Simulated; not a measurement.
# NbPC (model structure): convergence and level of theory in optics

Settings are changed, step by step, from a base run on NbPC (model structure). The structure is a model built here, which may or may not match a known phase. It was built so: All As replaced by P and Si replaced by C in the P4/nmm structure of NbSiAs.

Program: an electronic-structure code. Level of theory: DFT, PBE, plane-wave PAW, default files, scalar-relativistic, independent-particle optical response without local fields. Results are calculated unless marked as measured.

### 1. The starting structure

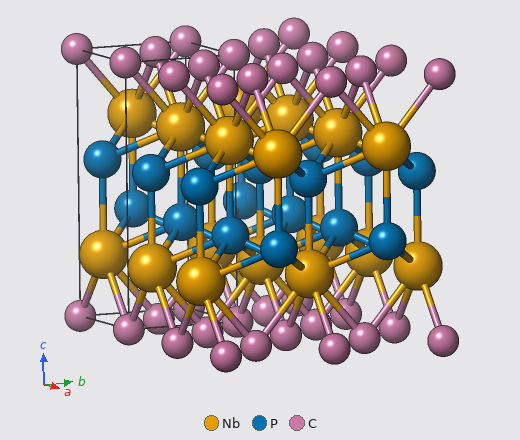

Start, viewed from a free direction; niobium orange, phosphorus blue, carbon pink. 3×2×1 cells are drawn. Some periodic images of atoms are drawn too.

### 2. Relaxation

The structure was built or cut out here, so it is relaxed before any spectrum is computed.

This step: DFT, PBE, plane-wave PAW, default files, scalar-relativistic, relaxation.

Contents of input.yaml:

```yaml
crystal:
  lattice:
    - [3.11602629, 0.0, 0.0]
    - [0.0, 3.11602629, 0.0]
    - [0.0, 0.0, 7.05113868]
  atoms:
    - { symbol: Nb, position: [0.0, 0.5, 0.7442] }
    - { symbol: Nb, position: [0.5, 0.0, 0.2558] }
    - { symbol: P, position: [0.0, 0.5, 0.3883] }
    - { symbol: P, position: [0.5, 0.0, 0.6117] }
    - { symbol: C, position: [0.5, 0.5, 0.0] }
    - { symbol: C, position: [0.0, 0.0, 0.0] }
kpoints:
  mp_grid: { grid: [7, 7, 3] }
scf:
  occupations: { method: fermi_dirac, width: 0.05 }
hamiltonian:
  xc: pbe
  pseudopotentials: { kind: paw }
output:
  forces: true
  stress: true
relax:
  f_tol: 0.02
  max_steps: 50
  cell: {}
```

Started as:

```
> dft run input.yaml --threads 2 --pin off --max-ram 5120MiB --backend cpu --events-out ev --progress --plain --runs-dir out
```

Numbers of over 12 decimals in the logs are rounded to 6 here.

The program printed:

```text
Engine: dft, aarch64-unknown-linux-gnu
Pseudopotentials: kind: paw
Pseudopotential: Nb, paw, valence charge 13, recommended cutoff 420 eV (normal), Nb.paw
Pseudopotential: P, paw, valence charge 5, recommended cutoff 420 eV (normal), P.paw
Pseudopotential: C, paw, valence charge 4, recommended cutoff 420 eV (normal), C.paw
Functional definition: PBE
  parameter kappa = 0.804
[...]
cell:  # Å, volume = 73.3603 Å³
    - [3.213100, 0, 0.0]
    - [0, 3.213100, 0.0]
    - [0.0, 0.0, 7.105796]
  atoms:
    - { symbol: Nb, position: [0, 0.500000, 0.770646] }
    - { symbol: Nb, position: [0.500000, 0, 0.229354] }
    - { symbol: P, position: [0, 0.500000, 0.397965] }
    - { symbol: P, position: [0.500000, 0, 0.602035] }
    - { symbol: C, position: [0.500000, 0.500000, 0] }
    - { symbol: C, position: [0, 0, 0] }
[key lines of the parts left out:]
SCF converged after 6 iterations
Free energy (F): -11117.523942 eV
Fermi energy:    15.420304 eV
P = ⅓ Tr σ = -0.0022 GPa (-0.022 kbar)
```

The job ended after 16 s (2 threads of Arm Neoverse V1, shared host; peak memory 0.36 GiB; 26 s of CPU time).

Relaxation path:

```tsv
step	energy less that of the first step (eV)	largest force component (eV/Å)	pressure (GPa)	volume (Å³)
1	0.0000	6.1359	23.18	68.46
2	-1.5256	0.4393	3.41	72.31
3	-1.5534	0.1834	0.23	73.29
4	-1.5559	0.0225	-0.19	73.35
5	-1.5561	0.0068	0.00	73.31
6	-1.5562	0.0005	0.00	73.31
7*	-1.5629	0.0007	0.12	73.31
8	-1.5629	0.0003	0.00	73.36
9*	-1.5630	0.0003	0.00	73.36
```

Relaxation steps marked * repeat the geometry before them on a plane-wave basis chosen anew for their cell, so energy and pressure can jump there.

The run keeps the 16 symmetry operations that it works with, so distortions that break them were not tested.

```tsv
conventional cell, symmetrised	before	after	change
a (Å)	3.116	3.213	+3.1 %
b (Å)	3.116	3.213	+3.1 %
c (Å)	7.051	7.106	+0.8 %
volume (Å³/atom)	11.41	12.23	+7.2 %
```

The atoms that moved most (Å, as changes of fractional coordinates times the final cell):

```tsv
atom	dx	dy	dz	length
Nb1	0.000	0.000	0.188	0.188
Nb2	0.000	0.000	-0.188	0.188
P4	0.000	0.000	-0.069	0.069
P3	0.000	0.000	0.069	0.069
```

Final coordinates:

```xyz
6
Lattice="3.2131 0.0000 0.0000 0.0000 3.2131 0.0000 0.0000 0.0000 7.1058" Properties=species:S:1:pos:R:3 pbc="T T T"
Nb    0.0000    1.6065    5.4761
Nb    1.6065    0.0000    1.6297
P     0.0000    1.6065    2.8279
P     1.6065    0.0000    4.2779
C     1.6065    1.6065    0.0000
C     0.0000    0.0000    0.0000
```

The relaxation ends with a largest force component of 2.8e-4 eV/Å and a pressure of 0.00 GPa.

### 3. Spectrum

With the density converged, the vertical transitions are summed over the zone.

This step: DFT, PBE, plane-wave PAW, default files, scalar-relativistic, independent-particle optical response without local fields.

Contents of input.yaml:

```yaml
crystal:
  lattice:
    - [3.213099531, 0.0, 0.0]
    - [0.0, 3.213099531, 0.0]
    - [0.0, 0.0, 7.1057955041]
  atoms:
    - { symbol: Nb, position: [0.0, 0.5, 0.7706457509] }
    - { symbol: Nb, position: [0.5, 0.0, 0.2293542491] }
    - { symbol: P, position: [0.0, 0.5, 0.3979645864] }
    - { symbol: P, position: [0.5, 0.0, 0.6020354136] }
    - { symbol: C, position: [0.5, 0.5, 0.0] }
    - { symbol: C, position: [0.0, 0.0, 0.0] }
kpoints:
  mp_grid: { grid: [9, 9, 4] }
scf:
  occupations: { method: fermi_dirac, width: 0.1 }
hamiltonian:
  xc: pbe
  pseudopotentials: { kind: paw }
output:
  optics:
    e_range: [0, 20]
    de: 0.05
    sigma: 0.15
    drude_damping: 0.03
    nscf_kmesh: { grid: [10, 10, 5] }
    bands: auto
```

The program printed:

```text
[...]
Crystal: 6 atoms, lattice volume = 73.360 Å³
Basis set: ecut = 420 eV, 1423 PW (Γ)
Bands: 28, of which v1, the nominal top of the filled ones, is band 22 counted from 1 (21 counted from 0)
[...]
k-points: 45 of 324
[...]
SCF 1 converged in 10 iterations: F = -11117.541542 eV  dr2 = 3.06e-13
[...]
SCF converged after 10 iterations
Free energy (F): -11117.541542 eV
[...]
Fermi energy:    15.466039 eV
[...]
(head of the table of spectra)
# intraband_term = drude
# n_periodic_directions = 3
# eps1_interband_at_0(xx yy zz xy xz yz) = 159.610278 159.610278 82.273440 -0.000000 -0.000000 0.000000
# eps1_interband_at_0_completed(xx yy zz) = 159.620381 159.620381 82.283684
# k_sum = mesh_cells
# eps2_relative_error = 0.0013
# drude_weight_relative_error = 0.0051
# eps1_interband_at_0_relative_error = 0.0046
# f_sum_interband_n_eff(xx yy zz) = 37.610713 37.610713 38.088081
# f_sum_interband_n_eff_momentum_only(xx yy zz) = 38.002872 38.002872 38.405590
# fermi_ev = 15.454095
# fermi_mp_grid = 10 10 5
# fermi_mp_shift = 0 0 0
# occupation_method = fermi_dirac
# smearing_width_ev = 1e-1
# drude_damping_ev = 3e-2
# drude_plasma_energy_squared_ev2(xx yy zz xy xz yz) = 17.247371 17.247371 9.271744 -0.000000 -0.000000 -0.000000
# drude_plasma_energy_ev(xx yy zz) = 4.152995 4.152995 3.044954
# f_sum_intraband_n_eff(xx yy zz) = 0.917634 0.917634 0.493296
# f_sum_n_eff(xx yy zz) = 38.528346 38.528346 38.581377 of n_electrons = 44.000000
```

Run time: 2.8 min. Hardware: 2 threads; peak memory 1.5 GiB.

Read-outs, printed or worked out from the files:

* main peak of the optical conductivity above 1 eV, first axis: 5.109 eV
* Drude plasma energy, first axis: 4.153 eV
* bands summed: 103
* spectra valid up to: 45.23 eV
* program's estimate of the k-sum error in Im epsilon: 0.13 %
* electrons in the f-sum: 38.53

The Im ε has structure finer than the step of the table below, so its rows give means over 2 eV, whole bins alone (the curve runs from 0.3 to 20 eV). Peaks (eV: height): E ∥ x or y 1.8: 30.6, 4.2: 23.8; E ∥ z 2.9: 34.2.

Table of Im ε by photon energy; means over each step:

```tsv
photon energy (eV)	E ∥ x or y	E ∥ z
2	19.9	21.5
4	22.0	23.3
6	14.8	13.1
8	6.61	7.15
10	2.54	3.39
12	1.43	1.63
14	1.52	1.53
16	0.708	0.767
18	0.493	0.674
```

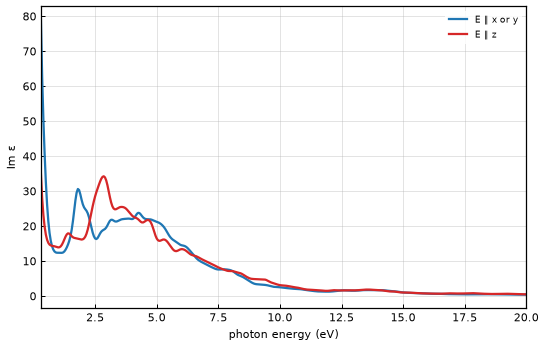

Im ε against photon energy.

### 4. Spin-orbit coupling

Does spin-orbit coupling matter here? It needs spinor wave functions, so it costs several times more.

This step: DFT, PBE, plane-wave PAW, default files, with spin-orbit coupling, independent-particle optical response without local fields.

Edit input.yaml of step 3 so:

```diff
@@ -18,6 +18,9 @@
   xc: pbe
-  pseudopotentials: { kind: paw }
+  pseudopotentials: { kind: paw_fr }
+magnetization:
+  noncollinear: true
+  spin_orbit: true
 output:
   optics:
-    e_range: [0, 20]
+    e_range: [0, 15]
     de: 0.05
@@ -26,2 +29,2 @@
     nscf_kmesh: { grid: [10, 10, 5] }
-    bands: auto
+    bands: { spectra_wanted_up_to: 15 }
```

The program printed:

```text
[...]
Crystal: 6 atoms, lattice volume = 73.360 Å³
Basis set: ecut = 420 eV, 1423 PW (Γ)
Bands: 56, of which v1, the nominal top of the filled ones, is band 44 counted from 1 (43 counted from 0)
[...]
k-points: 45 of 324
[...]
SCF 1 converged in 11 iterations: F = -11119.549543 eV  dr2 = 7.12e-12
[...]
SCF converged after 11 iterations
Magnetization: |M| = 0.0000 μB,  M = (+0.0000, +0.0000, +0.0000) μB
[...]
Free energy (F): -11119.549543 eV
[...]
Fermi energy:    15.467076 eV
[...]
(head of the table of spectra)
# intraband_term = drude
# n_periodic_directions = 3
[...]
# eps1_interband_at_0_completed(xx yy zz) = 179.350667 179.350667 89.328108
# k_sum = mesh_cells
# eps2_relative_error = 0.0014
# drude_weight_relative_error = 0.0075
# eps1_interband_at_0_relative_error = 0.0060
# f_sum_interband_n_eff(xx yy zz) = 34.826059 34.826059 35.679932
# f_sum_interband_n_eff_momentum_only(xx yy zz) = 36.063679 36.063679 36.598368
# fermi_ev = 15.455169
# fermi_mp_grid = 10 10 5
# fermi_mp_shift = 0 0 0
# occupation_method = fermi_dirac
# smearing_width_ev = 1e-1
# drude_damping_ev = 3e-2
[...]
# drude_plasma_energy_ev(xx yy zz) = 4.106488 4.106488 3.018822
# f_sum_intraband_n_eff(xx yy zz) = 0.897197 0.897197 0.484866
# f_sum_n_eff(xx yy zz) = 35.723256 35.723256 36.164798 of n_electrons = 44.000000
```

It took 24 min on 2 threads; peak memory 3.4 GiB.

Read-outs, printed or worked out from the files:

| Quantity | Value |
| --- | --- |
| main peak of the optical conductivity above 1 eV, first axis | 5.112 eV |
| Drude plasma energy, first axis | 4.106 eV |
| bands summed | 122 |
| spectra valid up to | 24.14 eV |
| program's estimate of the k-sum error in Im epsilon | 0.14 % |
| electrons in the f-sum | 35.72 |

The runs together, line E ∥ x or y. Table of Im ε, E ∥ x or y by photon energy; read off at these points:

```tsv
photon energy (eV)	base run	spin-orbit coupling
1.0	12.4	12.5
1.8	30.6	30.4
2.0	26.2	26.3
3.0	20.2	20.2
4.0	22.0	22.0
4.2	23.5	23.5
5.0	21.2	21.2
6.0	14.5	14.5
7.0	9.07	9.07
8.0	7.36	7.37
9.0	3.43	3.44
10.0	2.49	2.49
11.0	1.74	1.74
12.0	1.24	1.24
13.0	1.50	1.50
14.0	1.68	1.67
15.0	1.01	1.01
16.0	0.670	-
17.0	0.509	-
18.0	0.516	-
19.0	0.467	-
20.0	0.381	-
```

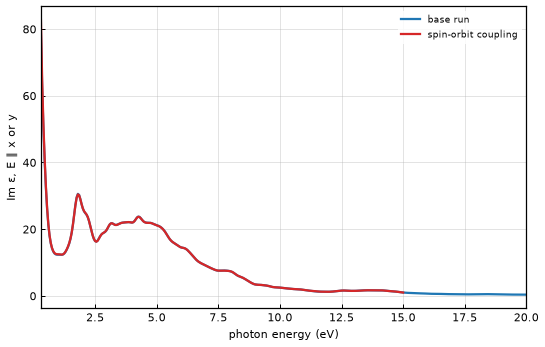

Im ε, E ∥ x or y against photon energy.

The conductivity's main peak above 1 eV stays at 5.11 eV and the Drude plasma energy along the first axis goes from 4.15 to 4.11 eV, at 8.6 times the base run's time.

### 5. Line shape, Fermi-Dirac derivative

The broadening is typed; it stands in for lifetimes and for the finite mesh, and it sets peak heights.

This step: DFT, PBE, plane-wave PAW, default files, scalar-relativistic, independent-particle optical response without local fields.

input.yaml, the sections that differ from step 4:

```yaml
hamiltonian:
  xc: pbe
  pseudopotentials: { kind: paw }
output:
  optics:
    e_range: [0, 20]
    de: 0.05
    sigma: 0.05
    scheme: fermi_dirac
    drude_damping: 0.03
    nscf_kmesh: { grid: [10, 10, 5] }
    bands: auto
# crystal, kpoints, scf: as in step 4
# magnetization: removed
```

The program printed:

```text
[...]
Crystal: 6 atoms, lattice volume = 73.360 Å³
Basis set: ecut = 420 eV, 1423 PW (Γ)
Bands: 28, of which v1, the nominal top of the filled ones, is band 22 counted from 1 (21 counted from 0)
[...]
k-points: 45 of 324
[...]
SCF 1 converged in 10 iterations: F = -11117.541542 eV  dr2 = 3.06e-13
[...]
SCF converged after 10 iterations
Free energy (F): -11117.541542 eV
[...]
Fermi energy:    15.466039 eV
[...]
(head of the table of spectra)
# intraband_term = drude
# n_periodic_directions = 3
[...]
# eps1_interband_at_0_completed(xx yy zz) = 195.139377 195.139377 94.096320
# k_sum = mesh_cells
# eps2_relative_error = 0.0027
# drude_weight_relative_error = 0.0051
# eps1_interband_at_0_relative_error = 0.0094
# f_sum_interband_n_eff(xx yy zz) = 37.610713 37.610713 38.088081
# f_sum_interband_n_eff_momentum_only(xx yy zz) = 38.002872 38.002872 38.405590
# fermi_ev = 15.454095
# fermi_mp_grid = 10 10 5
# fermi_mp_shift = 0 0 0
# occupation_method = fermi_dirac
# smearing_width_ev = 1e-1
# drude_damping_ev = 3e-2
[...]
# drude_plasma_energy_ev(xx yy zz) = 4.152995 4.152995 3.044954
# f_sum_intraband_n_eff(xx yy zz) = 0.917634 0.917634 0.493296
# f_sum_n_eff(xx yy zz) = 38.528346 38.528346 38.581377 of n_electrons = 44.000000
```

Wall time 3.2 min (2 threads); peak memory 1.4 GiB; 6.3 min of CPU time.

Numbers from this step:

```
main peak of the optical conductivity above 1 eV, first axis : 5.100 eV
Drude plasma energy, first axis                              : 4.153 eV
bands summed                                                 : 103
spectra valid up to                                          : 45.18 eV
program's estimate of the k-sum error in Im epsilon          : 0.27 %
electrons in the f-sum                                       : 38.53
```

The Im ε, E ∥ x or y has structure finer than the step of the table below, so its rows give means over 1 eV, whole bins alone (the curve runs from 0.3 to 20 eV). Peaks (eV: height): base run 1.8: 30.6, 4.2: 23.8; line shape, Fermi-Dirac derivative 1.8: 31.9, 4.2: 24.2.

The runs together, line E ∥ x or y. Im ε, E ∥ x or y against photon energy; means over each step:

```tsv
photon energy (eV)	base run	line shape, Fermi-Dirac derivative
1	15.2	14.9
2	23.9	24.0
3	19.7	19.7
4	22.5	22.5
5	20.8	20.8
6	14.6	14.6
7	9.17	9.15
8	6.94	6.95
9	3.80	3.79
10	2.48	2.48
11	1.74	1.74
12	1.33	1.32
13	1.58	1.58
14	1.63	1.63
15	1.07	1.07
16	0.691	0.691
17	0.510	0.510
18	0.506	0.506
19	0.455	0.454
```

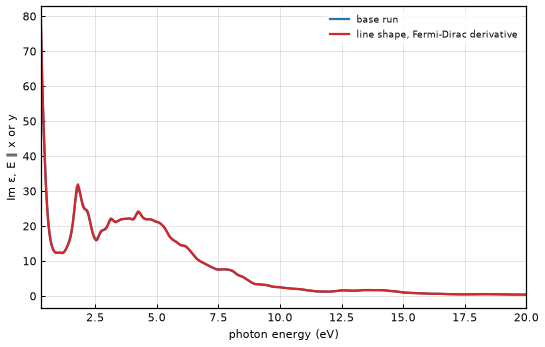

Im ε, E ∥ x or y against photon energy.

The conductivity's main peak above 1 eV hardly moves (5.109 to 5.100 eV) and the Drude plasma energy along the first axis stays at 4.15 eV, at about the same cost.

### 6. All-electron LAPW

An all-electron basis checks the pseudopotential approximation; it sums at mesh points, without interpolation.

This step: DFT, PBE, all-electron LAPW, scalar-relativistic, independent-particle optical response without local fields.

Edit input.yaml of step 5 so:

```diff
@@ -18,3 +18,3 @@
   xc: pbe
-  pseudopotentials: { kind: paw }
+  pseudopotentials: { kind: all_electron, lapw: {} }
 output:
@@ -23,6 +23,5 @@
     de: 0.05
-    sigma: 0.05
-    scheme: fermi_dirac
+    sigma: 0.15
     drude_damping: 0.03
-    nscf_kmesh: { grid: [10, 10, 5] }
-    bands: auto
+    nscf_kmesh: { grid: [13, 13, 6] }
+    bands: { spectra_wanted_up_to: 20 }
```

The program printed:

```text
[...]
Crystal: 6 atoms, lattice volume = 73.360 Å³
Basis set: ecut = 320.206431 eV, 969 PW (Γ), exchange–correlation at level 2
Bands: 60, of which v1, the nominal top of the filled ones, is band 50 counted from 1 (49 counted from 0)
[...]
k-points: 45 of 324
[...]
SCF 1 converged in 15 iterations: F = -228582.854211 eV  dr2 = 6.38e-12
[...]
SCF converged after 15 iterations
Free energy (F): -228582.854211 eV
[...]
Fermi energy:    17.107178 eV
[...]
(head of the table of spectra)
# intraband_term = drude
# n_periodic_directions = 3
[...]
# f_sum_interband_n_eff(xx yy zz) = 40.934411 40.934411 41.329236
# fermi_ev = 17.096017
# fermi_mp_grid = 13 13 6
# fermi_mp_shift = 0 0 0
# occupation_method = fermi_dirac
# smearing_width_ev = 1e-1
# intraband_participation_number = 233.687332 of 1014 mesh points
# intraband_mesh_spread = 0.944626
# drude_damping_ev = 3e-2
[...]
# drude_plasma_energy_ev(xx yy zz) = 4.157127 4.157127 3.141230
# intraband_mesh_error_estimate(xx yy zz lowest highest) = +0.019261 +0.019261 +0.108493 +0.019261 +0.108493
# f_sum_intraband_n_eff(xx yy zz) = 0.919460 0.919460 0.524984
# f_sum_n_eff(xx yy zz) = 41.853871 41.853871 41.854220 of n_electrons = 100.000000
# n_bands = 105
# n_bands_set_by = photon_energy
# valid_up_to_ev = 32.704042
```

The job ended after 4.8 min (2 threads; peak memory 1.2 GiB; 9.5 min of CPU time).

Numbers from this step:

```
Drude plasma energy, first axis : 4.157 eV
bands summed                    : 105
spectra valid up to             : 32.70 eV
electrons in the f-sum          : 41.85
```

The sum runs over mesh points 0.15 Å⁻¹ apart with no interpolation, so peaks are partly noise of the mesh, and the Drude plasma energy, a sum over the Fermi surface, isn't converged.

The Im ε, E ∥ x or y has structure finer than the step of the table below, so its rows give means over 2 eV, whole bins alone (the curve runs from 0.3 to 20 eV). Peaks (eV: height): base run 1.8: 30.6, 4.2: 23.8; all-electron LAPW 1.8: 34.1, 3.1: 24.4, 4.2: 25.0.

The runs together, line E ∥ x or y. Im ε, E ∥ x or y against photon energy; means over each step:

```tsv
photon energy (eV)	base run	all-electron LAPW
2	19.9	19.9
4	22.0	21.9
6	14.8	15.0
8	6.61	6.51
10	2.54	2.57
12	1.43	1.43
14	1.52	1.52
16	0.708	0.700
18	0.493	0.493
```

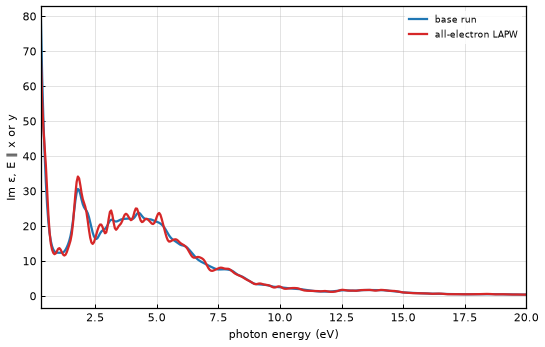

Im ε, E ∥ x or y, plotted against photon energy.

The Drude plasma energy along the first axis hardly moves (4.153 to 4.157 eV), at 1.7 times the base run's time. Part of this change is the error of a sum at mesh points without interpolation, not the method.

### 7. Runs side by side

Times are for 2 threads of Arm Neoverse V1, shared host. The runs compared:

```tsv
no.	run	Drude plasma energy, first axis (eV)	time	memory (GiB)
1	spectrum	4.153	2.8 min	1.5
2	spin-orbit coupling	4.106	24 min	3.4
3	line shape, Fermi-Dirac derivative	4.153	3.2 min	1.4
4	all-electron LAPW (k not converged)	4.157	4.8 min	1.2
```

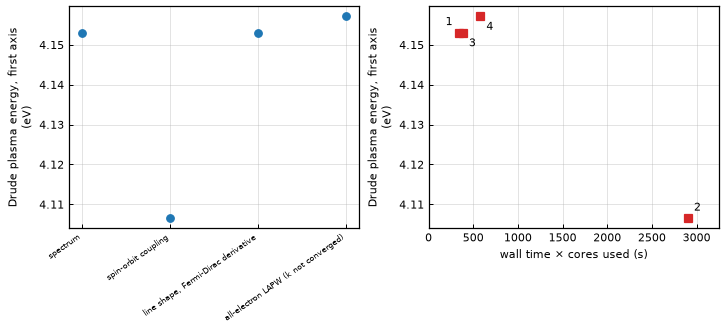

The series as plots; the last panel sets the first result against cost, with the runs numbered as in the table.

### 8. Outcome

```
main peak of the optical conductivity above 1 eV, first axis : 5.11 eV
Drude plasma energy, first axis                              : 4.15 eV
```

The Drude plasma energy along the first axis moves most in “spin-orbit coupling” (-1 %). It changes by under 1 % in “all-electron LAPW” and “line shape, Fermi-Dirac derivative”. Along x the bare Drude plasma energy is 4.2 eV; Re ε first rises through zero at 0.88 eV, far lower, because interband transitions screen the carriers. Im ε is 13 there, so the loss peak at that energy is weak. In the base run ε includes the program's bounded estimate of what the bands above those summed add. The carriers' damping of 0.03 eV is typed, not computed; at 0.8 eV the carriers give 8 % of Im ε along the first axis; the rest comes from the sum over bands, which at low energy also holds close bands and the noise of the mesh. The Fermi-Dirac width of 0.1 eV acts as an electron temperature of 1200 K in the carriers' term.

[Logs are printed without paths, hosts, clocks, repeated set-up lines and the standing remarks that a program may print on its own settings, such as how far it seeks lower states.]

[Hosts, paths, dates, database ids (printed as entryN), source tags and the programs' standing remarks are cut or masked in the printed files.]
